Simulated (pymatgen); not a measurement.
# Reading strain from powder lines: BaAl₂O₄

BaAl₂O₄, monoclinic, space group C2 (No. 5); a = 9.110 Å, b = 5.289 Å, c = 8.970 Å and β = 90.6° (computed by DFT). Kinematic patterns for X-rays of 0.6887 Å, computed for this cell and for copies with all axes scaled by +1.0 % and +2.0 %.

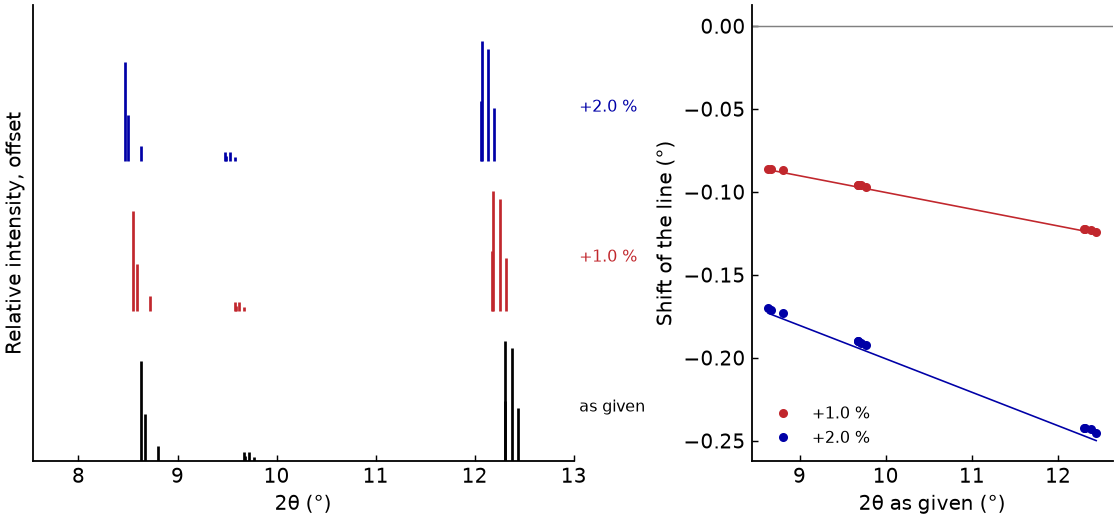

When every axis grows by 2.0 %, (110) at 8.64° moves by −0.17° and (202) at 12.44° by −0.25°. Differentiating Bragg's law gives Δ(2θ) = −2 tan θ · Δd/d (the curves on the right), so the same strain shifts lines at high angles most. That's why lattice constants are best taken from them. The structure is taken as given: this run doesn't tell whether it is the form that the compound takes at room conditions.

Wall times of the underlying runs (pymatgen, X-ray powder pattern, BaAl2O4): 3 runs, 1.5 s each, on 1 thread of Arm Neoverse V1, shared host.
